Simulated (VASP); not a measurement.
Run report: KFeF3, charges calculation (part 1 of 2)

- system: KFeF3 (Pm-3m, 5 atoms in the cell)
- method: Kohn-Sham DFT of a periodic cell, RPBE, DFT+U, VASP PAW PBE potentials, recommended, spin-polarised (VASP 6.6.1)

The structure derives from an entry of the Crystallography Open Database. It belongs to a series of runs on one base structure; here: volume scaled by 1.08.

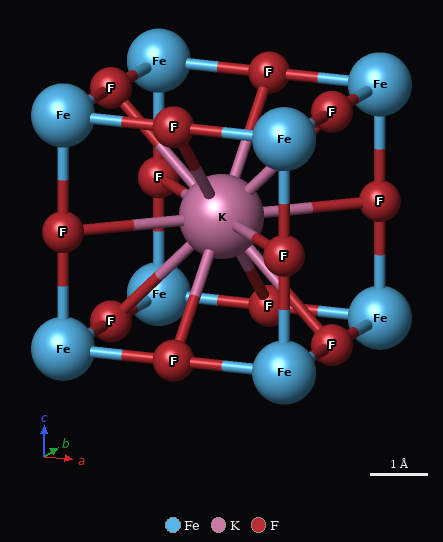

Fig. 1: The structure (ball-and-stick view of the cell of the calculation, seen slightly off an axis).

INCAR:
```
PREC     = Accurate       # precision mode
ENCUT    = 520            # plane-wave cutoff, eV
EDIFF    = 1E-6           # SCF threshold, eV
ISMEAR   = -5             # smearing method
SIGMA    = 0.05           # smearing width, eV
LREAL    = False          # projectors in reciprocal space
LASPH    = True           # aspherical terms in the spheres
NELM     = 120            # most SCF steps
ALGO     = Normal         # electronic algorithm
ISIF     = 2              # what is computed and relaxed
LWAVE    = False          # write WAVECAR
LCHARG   = True           # write CHGCAR
ISPIN    = 2              # spin polarisation
MAGMOM   = 3 0 0 0 0      # initial moments
LORBIT   = 11             # projections on sites
LMAXMIX  = 4              # l up to which the mixer works
LDAU     = True           # DFT+U
LDAUTYPE = 2            
LDAUL    = 2 -1 -1        # shell
LDAUU    = 2 0 0          # U, eV
LDAUJ    = 0 0 0        
LDAUPRINT= 1            
GGA      = RP             # functional
LELF     = True           # ELF
LVHAR    = True
```

KPOINTS:
```
regular mesh
0
Gamma
  6 6 6
```

POSCAR:
```
Fe K  F 
 1.0000000000000000
     4.2268553400000002    0.0000000000000000    0.0000000000000000
     0.0000000000000000    4.2268553400000002    0.0000000000000000
     0.0000000000000000    0.0000000000000000    4.2268553400000002
 Fe  K   F  
   1   1   3
Cartesian
  0.0000000000000000  0.0000000000000000  0.0000000000000000
  2.1134276700000001  2.1134276700000001  2.1134276700000001
  0.0000000000000000  0.0000000000000000  2.1134276700000001
  2.1134276700000001  0.0000000000000000  0.0000000000000000
  0.0000000000000000  2.1134276700000001  0.0000000000000000
```

Machine: 1 thread of Intel Xeon (Granite Rapids), 64 GiB of memory available, shared host.

Run as:
```bash
ase convert -i cif -o vasp KFeF3.cif POSCAR
cat potpaw_PBE.64/Fe/POTCAR potpaw_PBE.64/K_sv/POTCAR potpaw_PBE.64/F/POTCAR > POTCAR
mpirun -np 1 vasp_std > vasp.out
```

OSZICAR:
```
N       E                     dE             d eps       ncg     rms          rms(c)
DAV:   1     0.409322924734E+03    0.40932E+03   -0.19321E+04  2008   0.154E+03
DAV:   2     0.165398811565E+02   -0.39278E+03   -0.37600E+03  2264   0.420E+02
DAV:   3    -0.247557359554E+02   -0.41296E+02   -0.40848E+02  2568   0.151E+02
DAV:   4    -0.267507697759E+02   -0.19950E+01   -0.19846E+01  3110   0.281E+01
DAV:   5    -0.267940558492E+02   -0.43286E-01   -0.43177E-01  2933   0.348E+00    0.183E+01
DAV:   6    -0.239749593281E+02    0.28191E+01   -0.27413E+01  2705   0.472E+01    0.191E+01
DAV:   7    -0.240195749718E+02   -0.44616E-01   -0.15010E+00  2749   0.207E+01    0.983E+00
DAV:   8    -0.240114436967E+02    0.81313E-02   -0.24453E-01  2989   0.485E+00    0.552E+00
DAV:   9    -0.240207350260E+02   -0.92913E-02   -0.65883E-02  2509   0.275E+00    0.479E-01
DAV:  10    -0.240222185903E+02   -0.14836E-02   -0.12519E-02  3148   0.165E+00    0.201E-01
DAV:  11    -0.240236032562E+02   -0.13847E-02   -0.22883E-03  2582   0.417E-01    0.117E-01
DAV:  12    -0.240238073026E+02   -0.20405E-03   -0.26873E-04  2899   0.247E-01    0.708E-02
DAV:  13    -0.240239526093E+02   -0.14531E-03   -0.24008E-04  2623   0.216E-01    0.312E-02
DAV:  14    -0.240239735439E+02   -0.20935E-04   -0.54964E-05  2320   0.597E-02    0.965E-03
DAV:  15    -0.240239748120E+02   -0.12681E-05   -0.23248E-06  2278   0.162E-02    0.351E-03
DAV:  16    -0.240239749424E+02   -0.13045E-06   -0.38845E-07  1547   0.728E-03
   1 F= -.24023975E+02 E0= -.24023975E+02  d E =0.000000E+00  mag=     4.0000
```

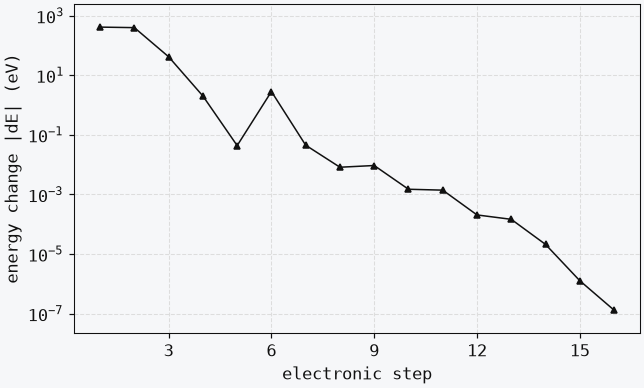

Fig. 2: Convergence of the self-consistent field: energy change |dE| against the electronic step. It takes 16 electronic steps. The density is held fixed in the first few steps, and dE rises again when its update begins.

Parts of OUTCAR:
```
PREC = Accurate
   ENCUT = 520
   EDIFF = 1E-6
   ISMEAR = -5
   LREAL = False
   LASPH = True
   NELM = 120
   ISIF = 2
   ISPIN = 2
   LORBIT = 11
   GGA = RP

 ion  position               nearest neighbor table
   1  0.000  0.000  0.000-   3 2.11   4 2.11   5 2.11   3 2.11   5 2.11   4 2.11
   2  0.500  0.500  0.500-
   3  0.000  0.000  0.500-   1 2.11   1 2.11
   4  0.500  0.000  0.000-   1 2.11   1 2.11
   5  0.000  0.500  0.000-   1 2.11   1 2.11

  LATTYP: Found a simple cubic cell.
 ALAT       =     4.2268553400

  Lattice vectors:

 A1 = (   4.2268553400,   0.0000000000,   0.0000000000)
 A2 = (   0.0000000000,   4.2268553400,   0.0000000000)
 A3 = (   0.0000000000,   0.0000000000,   4.2268553400)

Analysis of symmetry for initial positions (statically):
=====================================================================
 Subroutine PRICEL returns:
 Original cell was already a primitive cell.

 Routine SETGRP: Setting up the symmetry group for a
 simple cubic supercell.

 Subroutine GETGRP returns: Found 48 space group operations
 (whereof 48 operations were pure point group operations)
 out of a pool of 48 trial point group operations.

The static configuration has the point symmetry O_h .

Analysis of symmetry for dynamics (positions and initial velocities):
=====================================================================
 Subroutine PRICEL returns:
 Original cell was already a primitive cell.

 Routine SETGRP: Setting up the symmetry group for a
 simple cubic supercell.

 Subroutine GETGRP returns: Found 48 space group operations
 (whereof 48 operations were pure point group operations)
 out of a pool of 48 trial point group operations.

The dynamic configuration has the point symmetry O_h .

Analysis of structural, dynamic, and magnetic symmetry:
=====================================================================
 Subroutine PRICEL returns:
 Original cell was already a primitive cell.

 Routine SETGRP: Setting up the symmetry group for a
 simple cubic supercell.

 Subroutine GETGRP returns: Found 48 space group operations
 (whereof 48 operations were pure point group operations)
 out of a pool of 48 trial point group operations.

The overall configuration has the point symmetry O_h .

 Subroutine INISYM returns: Found 48 space group operations
 (whereof 48 operations are pure point group operations),
 and found     1 'primitive' translations

----------------------------------------------------------------------------------------

                                     Primitive cell

  volume of cell :      75.5183

  direct lattice vectors                    reciprocal lattice vectors
     4.226855340  0.000000000  0.000000000     0.236582499  0.000000000  0.000000000
     0.000000000  4.226855340  0.000000000     0.000000000  0.236582499  0.000000000
     0.000000000  0.000000000  4.226855340     0.000000000  0.000000000  0.236582499

  length of vectors
     4.226855340  4.226855340  4.226855340     0.236582499  0.236582499  0.236582499

  position of ions in fractional coordinates (direct lattice)
     0.000000000  0.000000000  0.000000000
     0.500000000  0.500000000  0.500000000
     0.000000000  0.000000000  0.500000000
     0.500000000  0.000000000  0.000000000
     0.000000000  0.500000000  0.000000000

  ion indices of the primitive-cell ions
   primitive index   ion index
                 1           1
                 2           2
                 3           3
                 4           4
                 5           5

----------------------------------------------------------------------------------------

 KPOINTS: regular mesh

Automatic generation of k-mesh.
 Grid dimensions read from file:
 generate k-points for:    6    6    6

 Generating k-lattice:

  Cartesian coordinates                     Fractional coordinates (reciprocal lattice)
     0.039430417  0.000000000  0.000000000     0.166666667  0.000000000  0.000000000
     0.000000000  0.039430417  0.000000000     0.000000000  0.166666667  0.000000000
     0.000000000  0.000000000  0.039430417     0.000000000  0.000000000  0.166666667

  Length of vectors
     0.039430417  0.039430417  0.039430417

  Shift w.r.t. Gamma in fractional coordinates (k-lattice)
     0.000000000  0.000000000  0.000000000

 TETIRR: Found    104 inequivalent tetrahedra from     1296

 Subroutine IBZKPT returns following result:
 ===========================================

 Found     20 irreducible k-points:

 Following reciprocal coordinates:
            Coordinates               Weight
  0.000000  0.000000  0.000000      1.000000
  0.166667  0.000000  0.000000      6.000000
  0.333333  0.000000  0.000000      6.000000
  0.500000  0.000000  0.000000      3.000000
  0.166667  0.166667  0.000000     12.000000
  0.333333  0.166667  0.000000     24.000000
  0.500000  0.166667  0.000000     12.000000
  0.333333  0.333333  0.000000     12.000000
  0.500000  0.333333  0.000000     12.000000
  0.500000  0.500000  0.000000      3.000000
  0.166667  0.166667  0.166667      8.000000
  0.333333  0.166667  0.166667     24.000000
  0.500000  0.166667  0.166667     12.000000
  0.333333  0.333333  0.166667     24.000000
  0.500000  0.333333  0.166667     24.000000
  0.500000  0.500000  0.166667      6.000000
  0.333333  0.333333  0.333333      8.000000
  0.500000  0.333333  0.333333     12.000000
  0.500000  0.500000  0.333333      6.000000
  0.500000  0.500000  0.500000      1.000000
   k-points           NKPTS =     20   k-points in BZ     NKDIM =     20   number of bands    NBANDS=     25
   number of dos      NEDOS =    301   number of ions     NIONS =      5
   total plane-waves  NPLWV =  32768
   dimension x,y,z NGX =    32 NGY =   32 NGZ =   32
   dimension x,y,z NGXF=    64 NGYF=   64 NGZF=   64
   ions per type =               1   1   3
   NGX,Y,Z   is equivalent  to a cutoff of  12.59, 12.59, 12.59 a.u.
   NGXF,Y,Z  is equivalent  to a cutoff of  25.17, 25.17, 25.17 a.u.
 SYSTEM =  unknown system
   PREC   = accura    normal or accurate (medium, high low for compatibility)
   ISTART =      0    job   : 0-new  1-cont  2-samecut
   ICHARG =      2    charge: 1-file 2-atom 10-const
   ISPIN  =      2    spin polarized calculation?
   LNONCOLLINEAR =      F non collinear calculations
   LSORBIT =      F    spin-orbit coupling
   LASPH  =      T    aspherical Exc in radial PAW
   ENCUT  =  520.0 eV  38.22 Ry    6.18 a.u.   7.86  7.86  7.86*2*pi/ulx,y,z
   NELM   =    120;   NELMIN=  2; NELMDL= -5     # of ELM steps
   EDIFF  = 0.1E-05   stopping-criterion for ELM
   LREAL  =      F    real-space projection
   EDIFFG = 0.1E-04   stopping-criterion for IOM
   NSW    =      0    number of steps for IOM
   IBRION =     -1    ionic relax: 0-MD 1-quasi-New 2-CG
   NFREE  =      0    steps in history (QN), initial steepest desc. (CG)
   ISIF   =      2    stress and relaxation
   ISYM   =      2    0-nonsym 1-usesym 2-fastsym
   POTIM  = 0.5000    time-step for ionic-motion
   TEBEG  =    0.0;   TEEND  =   0.0 temperature during run
   PSTRESS=    0.0 pullay stress
   NELECT =      38.0000    total number of electrons
   NUPDOWN=      -1.0000    fix difference up-down
   EMIN   =  10.00;   EMAX   =-10.00  energy-range for DOS
   EFERMI =   0.00;   METHOD = LEGACY
   ISMEAR =    -5;   SIGMA  =   0.05  broadening in eV -4-tet -1-fermi 0-gaus
   EFERMI_NEDOS =   21; number of points for ismear=-14 and -15
   IALGO  =     38    algorithm
   IMIX   =      4    mixing-type and parameters
     AMIX     =   0.40;   BMIX     =  1.00
     AMIX_MAG =   1.60;   BMIX_MAG =  1.00
  volume/ion in A,a.u.               =      15.10       101.92
  Fermi-wavevector in a.u.,A,eV,Ry     =   1.302123  2.460655 23.069005  1.695524
  Thomas-Fermi vector in A             =   2.433212
   LORBIT       =     11    0 simple, 1 ext, 2 COOP (PROOUT), +10 PAW based schemes
 LDA+U is selected, type is set to LDAUTYPE =  2
   angular momentum for each species LDAUL =     2   -1   -1
   U (eV)           for each species LDAUU =   2.0  0.0  0.0
   J (eV)           for each species LDAUJ =   0.0  0.0  0.0
   GGA     = RP    functional components
   LHFCALC =     F    Hartree Fock is set to
   AEXX    =    0.0000 exact exchange contribution
   IVDW    =     0    specifies the selected vdW correction
   LEPSILON=     F    determine dielectric tensor
   LRPA    =     F    only Hartree local field effects (RPA)
 spin polarized calculation
 Fermi weights with tetrahedron method with Bloechl corrections
  energy-cutoff  :      520.00
  volume of cell :       75.52
 maximum number of plane-waves:      2054
 NGX is ok and might be reduce to    32
   NGX = 15   NGY = 15   NGZ = 15

atom =   1  type =  1  l = 2

 onsite density matrix

spin component  1

  0.9629  0.0000  0.0000 -0.0000  0.0000
  0.0000  0.9629  0.0000 -0.0000 -0.0000
  0.0000  0.0000  0.9998  0.0000 -0.0000
 -0.0000 -0.0000  0.0000  0.9629  0.0000
  0.0000 -0.0000 -0.0000  0.0000  0.9998

spin component  2

  0.3343 -0.0000 -0.0000  0.0000 -0.0000
 -0.0000  0.3343 -0.0000  0.0000  0.0000
 -0.0000 -0.0000  0.0830 -0.0000  0.0000
  0.0000  0.0000 -0.0000  0.3343 -0.0000
 -0.0000  0.0000  0.0000 -0.0000  0.0830

 occupancies and eigenvectors

  o =  0.0830  v =  0.0000  0.0000  0.0000  0.0000  0.0000  0.0000  0.0000  0.9986 -0.0000 -0.0535      0.0000  0.0000  0.0000  0.0000  0.0000  0.0000  0.0000  0.0000  0.0000  0.0000
  o =  0.0830  v =  0.0000  0.0000  0.0000  0.0000  0.0000  0.0000 -0.0000  0.0535 -0.0000  0.9986      0.0000  0.0000  0.0000  0.0000  0.0000  0.0000  0.0000  0.0000  0.0000  0.0000
  o =  0.3343  v =  0.0000  0.0000  0.0000  0.0000  0.0000  0.0000  0.9985 -0.0000 -0.0549  0.0000      0.0000  0.0000  0.0000  0.0000  0.0000  0.0000  0.0000  0.0000  0.0000  0.0000
  o =  0.3343  v =  0.0000  0.0000  0.0000  0.0000  0.0000  1.0000  0.0000  0.0000  0.0000  0.0000      0.0000  0.0000  0.0000  0.0000  0.0000  0.0000  0.0000  0.0000  0.0000  0.0000
  o =  0.3343  v =  0.0000  0.0000  0.0000  0.0000  0.0000  0.0000 -0.0549 -0.0000 -0.9985 -0.0000      0.0000  0.0000  0.0000  0.0000  0.0000  0.0000  0.0000  0.0000  0.0000  0.0000
  o =  0.9629  v =  0.0000  0.1518 -0.0000 -0.9884 -0.0000  0.0000  0.0000  0.0000  0.0000  0.0000      0.0000  0.0000  0.0000  0.0000  0.0000  0.0000  0.0000  0.0000  0.0000  0.0000
  o =  0.9629  v =  1.0000  0.0000  0.0000  0.0000  0.0000  0.0000  0.0000  0.0000  0.0000  0.0000      0.0000  0.0000  0.0000  0.0000  0.0000  0.0000  0.0000  0.0000  0.0000  0.0000
  o =  0.9629  v =  0.0000 -0.9884  0.0000 -0.1518 -0.0000  0.0000  0.0000  0.0000  0.0000  0.0000      0.0000  0.0000  0.0000  0.0000  0.0000  0.0000  0.0000  0.0000  0.0000  0.0000
  o =  0.9998  v =  0.0000  0.0000 -0.0135  0.0000 -0.9999  0.0000  0.0000  0.0000  0.0000  0.0000      0.0000  0.0000  0.0000  0.0000  0.0000  0.0000  0.0000  0.0000  0.0000  0.0000
  o =  0.9998  v =  0.0000  0.0000  0.9999 -0.0000 -0.0135  0.0000  0.0000  0.0000  0.0000  0.0000      0.0000  0.0000  0.0000  0.0000  0.0000  0.0000  0.0000  0.0000  0.0000  0.0000

 number of electron      37.9999968 magnetization       4.0000321

 Free energy of the ion-electron system (eV)
  ---------------------------------------------------
  ext. energy  EPLUGINS =         0.00000000
  ---------------------------------------------------
  free energy    TOTEN  =       -24.02397494 eV

  energy without entropy =      -24.02397494  energy(sigma->0) =      -24.02397494
```

The VASP run behind this (5 atoms in its input) needed 32 s of wall time on one MPI rank of Intel Xeon 6975P-C (Granite Rapids). The machine was shared with other jobs.
